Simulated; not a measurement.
Geometry relaxation, with input and output: SnNH₆Cl

- system: SnNH₆Cl
- method: RKS PBE0-D4/def2-SVP

The input holds or restrains some coordinates. Forces given for the steps count only the free coordinates. Figures and captions count atoms from 1; the log counts them from 0 in places.

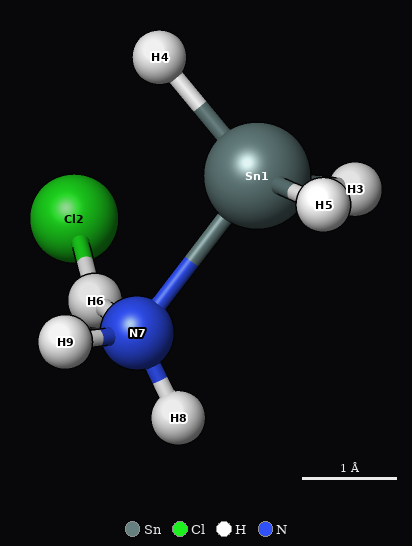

The starting structure (ball-and-stick view, seen at a tilt; atoms are numbered from 1 in the order of the input). Sticks mark near contacts.

Results in brief:

```json
{"quantity": "outcome", "value": "converged under the restraints of the input"}
{"quantity": "total energy", "value": "−19930.8033 eV"}
{"quantity": "mean-field energy", "value": "−19930.6518 eV"}
{"quantity": "dispersion energy", "value": "−0.1515 eV"}
{"quantity": "SCF solution under orbital rotations", "value": "stable"}
{"quantity": "largest force (length of the vector) at the end, held atoms and coordinates included", "value": "0.274 eV/Å"}
{"quantity": "dipole moment", "value": "6.27 D"}
{"quantity": "hardware", "value": "4 threads of Arm Neoverse V2, 23 GiB of memory available, shared host"}
{"quantity": "wall time", "value": "4.6 s (CPU time 16 s)"}
{"quantity": "peak memory", "value": "0.18 GiB"}
```

Input:
```yaml
crystal:
  periodic: [false, false, false]
  atoms:
    - {symbol: Sn, position_ang: [-1.064000, -0.437100, -0.330100]}
    - {symbol: Cl, position_ang: [1.516200, -1.178400, 1.644000]}
    - {symbol: H, position_ang: [-0.459300, -1.830000, -0.952000]}
    - {symbol: H, position_ang: [-1.691300, -0.444100, 1.186100]}
    - {symbol: H, position_ang: [-1.991000, 0.429700, -1.426200]}
    - {symbol: H, position_ang: [1.244500, 0.061000, 0.681300]}
    - {symbol: N, position_ang: [0.661100, 0.792400, -0.133700]}
    - {symbol: H, position_ang: [1.248700, 0.899600, -0.950800]}
    - {symbol: H, position_ang: [0.535200, 1.706900, 0.281300]}
basis:
  gaussian: {orbitals: def2-SVP}
hamiltonian: {xc: pbe0, dispersion: d4}
relax: {f_tol: 0.04, max_steps: 150, escape_saddle: false, constraints: [{distance: [0, 6]}, {distance: [1, 5]}, {distance: [0, 1]}, {distance: [5, 6]}]}
```

Launched with:
```bash
dft run in.yaml --threads 4 --pin off --events-out ev --progress --plain --max-ram 9574MiB
```

What the program printed:
```
Functional definition: PBE0
  name "PBE0"
  cite "Adamo & Barone, J. Chem. Phys. 110, 6158 (1999) doi:10.1063/1.478522"
  cite "Perdew, Burke & Ernzerhof, Phys. Rev. Lett. 77, 3865 (1996) doi:10.1103/PhysRevLett.77.3865"
  parent pbe
  parameter a = 0.25
  parameter kappa = 0.804
  parameter beta = 0.06672455060314922
  exchange = (1 - a)*pbe_x(kappa = kappa, mu = beta*pi^2/3) + a*exact_x
  correlation = pbe_c(beta = beta)
1026 factors; integrals over basis functions are off by at most 4.2e-4 eV
mean field evaluation 1: about -19926.6035 eV, gradient 4.4e1 eV
mean field evaluation 2: about -19922.6920 eV, gradient 5.9e1 eV
mean field evaluation 4: about -19930.5396 eV, gradient 1.7e0 eV
mean field evaluation 8: about -19930.5709 eV, gradient 5.1e-2 eV
mean field -19930.57086720 eV, -732.4349699433 hartree, gradient 6.7e-5 eV, S^2 0.000000; 0 other end points of the search recorded, 0 dependent functions left out
the calculation of the forces begins
reference -19930.57089647 eV, -732.4349710191 hartree; 26, 26 occupied and 62, 62 virtual orbitals, 1026 factors
relax step   1: F+E_penalty+E_count = -19930.72375429 eV  Δ(F+E_penalty+E_count) = +0.000e0 eV  max|allowed force component| = 7.582e-1 eV/Å  Δτ_max = 0.0000 Å  (24 SCF iters, accepted)
  distance Sn 0 - N 6 held at 2.127490 Å   reaction = +2.2174e-1 eV/Å
  distance Cl 1 - H 5 held at 1.592710 Å   reaction = +1.1331e-2 eV/Å
  distance Sn 0 - Cl 1 held at 3.332271 Å   reaction = +5.8874e-2 eV/Å
  distance H 5 - N 6 held at 1.240777 Å   reaction = +4.1217e-1 eV/Å
these checks for a lower state are left out or cut short: starts, cluster_reference, orbital_swaps, neighbouring_geometries, increment
1026 factors; integrals over basis functions are off by at most 4.4e-4 eV
mean field evaluation 16: about -19930.5840 eV, gradient 5.7e0 eV
mean field -19930.64213109 eV, -732.4375888430 hartree, gradient 1.6e-5 eV, S^2 0.000000; 0 other end points of the search recorded, 0 dependent functions left out
the calculation of the forces begins
reference -19930.64216044 eV, -732.4375899218 hartree; 26, 26 occupied and 62, 62 virtual orbitals, 1026 factors
relax step   2: F+E_penalty+E_count = -19930.79317536 eV  Δ(F+E_penalty+E_count) = -6.942e-2 eV  max|allowed force component| = 2.384e-1 eV/Å  Δτ_max = 0.0913 Å  (27 SCF iters, accepted)
  distance Sn 0 - N 6 held at 2.127490 Å   reaction = -2.6898e-1 eV/Å
  distance Cl 1 - H 5 held at 1.592710 Å   reaction = -1.4858e-2 eV/Å
  distance Sn 0 - Cl 1 held at 3.332271 Å   reaction = +5.3997e-2 eV/Å
  distance H 5 - N 6 held at 1.240777 Å   reaction = +1.8489e-1 eV/Å
these checks for a lower state are left out or cut short: starts, cluster_reference, orbital_swaps, neighbouring_geometries, increment
1026 factors; integrals over basis functions are off by at most 4.5e-4 eV
mean field -19930.65181121 eV, -732.4379445811 hartree, gradient 1.5e-5 eV, S^2 0.000000; 0 other end points of the search recorded, 0 dependent functions left out
the calculation of the forces begins
reference -19930.65184058 eV, -732.4379456605 hartree; 26, 26 occupied and 62, 62 virtual orbitals, 1026 factors
relax step   3: F+E_penalty+E_count = -19930.80326518 eV  Δ(F+E_penalty+E_count) = -1.009e-2 eV  max|allowed force component| = 2.816e-2 eV/Å  Δτ_max = 0.0411 Å  (29 SCF iters, accepted)
  distance Sn 0 - N 6 held at 2.127490 Å   reaction = -1.7113e-1 eV/Å
  distance Cl 1 - H 5 held at 1.592710 Å   reaction = -6.5317e-2 eV/Å
  distance Sn 0 - Cl 1 held at 3.332271 Å   reaction = +9.4010e-2 eV/Å
  distance H 5 - N 6 held at 1.240777 Å   reaction = +1.5517e-1 eV/Å
1026 factors; integrals over basis functions are off by at most 4.5e-4 eV
mean field evaluation 32: about -19926.7714 eV, gradient 4.4e1 eV
```

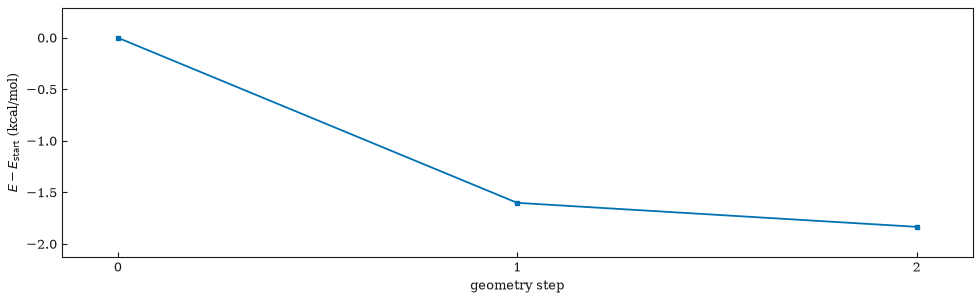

Progress of the restrained relaxation, step by step (the first geometry is step 0 here and step 1 in the log).

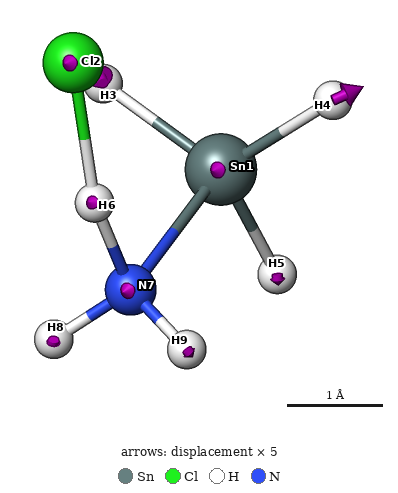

The starting structure with the displacements as pink arrows, magnified 5 times (ball-and-stick view, seen at a tilt). The two geometries are laid on each other by the best rigid fit. The largest moves after the best rigid fit, 0.073 Å, are those of H3 and H4. Largest moves by element: H 0.073 Å, Sn 0.034 Å, Cl 0.034 Å, N 0.032 Å. Distances before and after: Sn1–H3 1.641 → 1.694 Å, Sn1–H5 1.677 → 1.723 Å, N7–H8 1.012 → 1.020 Å. Among the angles that change: H3–Sn1–N7 103.1° → 105.7°, H6–N7–H8 108.6° → 111.0°, H3–Sn1–H5 113.3° → 111.0°. After 2 geometry steps the energy has fallen by 1.83 kcal/mol. The largest force component goes from 0.76 to 0.028 eV/Å. (Atoms are counted from 1 in the order of the input.)

```
mean field -19930.65181121 eV, -732.4379445811 hartree, gradient 1.5e-5 eV, S^2 0.000000; 1 other end points of the search recorded, 0 dependent functions left out
the calculation of the forces begins
reference -19930.65184058 eV, -732.4379456605 hartree; 26, 26 occupied and 62, 62 virtual orbitals, 1026 factors
Total energy: -19930.80329455 eV, -732.4435114909 hartree
Atom 0 at    -1.033495    -0.432137    -0.315690 Å, force    -0.048356    -0.108304     0.042887 eV/Å
Atom 1 at     1.546549    -1.174232     1.658316 Å, force    -0.061611    -0.051189    -0.002402 eV/Å
Atom 2 at    -0.484499    -1.885313    -0.992425 Å, force    -0.014488     0.002309     0.000218 eV/Å
Atom 3 at    -1.757717    -0.452584     1.215968 Å, force    -0.008116    -0.004924    -0.011131 eV/Å
Atom 4 at    -1.993737     0.449958    -1.441484 Å, force     0.001542    -0.010034     0.007013 eV/Å
Atom 5 at     1.265100     0.060753     0.692746 Å, force    -0.069181     0.128304    -0.123392 eV/Å
Atom 6 at     0.690285     0.799587    -0.121648 Å, force     0.238166     0.001885     0.135082 eV/Å
Atom 7 at     1.244627     0.909527    -0.971004 Å, force    -0.016827     0.018774    -0.028165 eV/Å
Atom 8 at     0.522987     1.724439     0.275121 Å, force    -0.021128     0.023179    -0.020110 eV/Å
Dipole moment:    -0.600366     0.780635    -0.855438 e Å
```

Trajectory as extended XYZ (Å, eV, eV/Å), 3 frames, from step=1 to step=3:
```
9
Properties=species:S:1:pos:R:3:forces:R:3 step=1 energy=-19930.72375
Sn   -1.0640   -0.4371   -0.3301    0.4947   0.3684   0.0481
Cl    1.5162   -1.1784    1.6440    0.0204  -0.0968   0.0745
H    -0.4593   -1.8300   -0.9520    0.2243  -0.7536  -0.3761
H    -1.6913   -0.4441    1.1861   -0.4299  -0.0181   0.7582
H    -1.9910    0.4297   -1.4262   -0.3913   0.2766  -0.4052
H     1.2445    0.0610    0.6813   -0.2158   0.0752  -0.1735
N     0.6611    0.7924   -0.1337    0.3512  -0.2303   0.3511
H     1.2487    0.8996   -0.9508    0.1139   0.0315  -0.3805
H     0.5352    1.7069    0.2813   -0.1675   0.3471   0.1034
9
Properties=species:S:1:pos:R:3:forces:R:3 step=2 energy=-19930.79317
Sn   -1.0280   -0.4253   -0.3168   -0.2513  -0.2766   0.0339
Cl    1.5497   -1.1718    1.6586   -0.0772  -0.0394  -0.0189
H    -0.4854   -1.8965   -1.0080   -0.0713   0.2350   0.1228
H    -1.7733   -0.4478    1.2260    0.1369   0.0018  -0.2384
H    -2.0294    0.4313   -1.4498    0.1556  -0.0612   0.1295
H     1.2627    0.0608    0.6916   -0.0385   0.1219  -0.1018
N     0.6960    0.8061   -0.1227    0.2241  -0.0590   0.1685
H     1.2642    0.9146   -0.9615   -0.0135   0.0097  -0.0930
H     0.5436    1.7286    0.2823   -0.0648   0.0679  -0.0025
9
Properties=species:S:1:pos:R:3:forces:R:3 step=3 energy=-19930.80326
Sn   -1.0335   -0.4321   -0.3157   -0.0484  -0.1083   0.0429
Cl    1.5465   -1.1742    1.6583   -0.0616  -0.0512  -0.0024
H    -0.4845   -1.8853   -0.9924   -0.0145   0.0023   0.0002
H    -1.7577   -0.4526    1.2160   -0.0081  -0.0049  -0.0111
H    -1.9937    0.4500   -1.4415    0.0015  -0.0100   0.0070
H     1.2651    0.0608    0.6927   -0.0692   0.1283  -0.1234
N     0.6903    0.7996   -0.1216    0.2382   0.0019   0.1351
H     1.2446    0.9095   -0.9710   -0.0168   0.0188  -0.0282
H     0.5230    1.7244    0.2751   -0.0211   0.0232  -0.0201
```

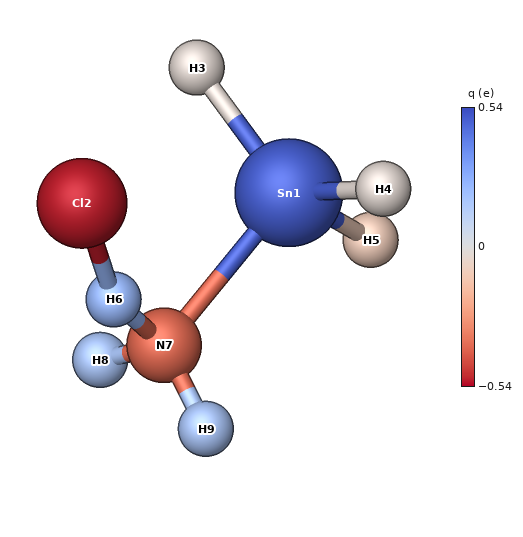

Mulliken charges, as the colour of each atom (ball-and-stick view, seen at a tilt; atoms are numbered from 1 in the order of the input). By element: Sn +0.49, Cl −0.51, H −0.09 to +0.22 and N −0.38 e.
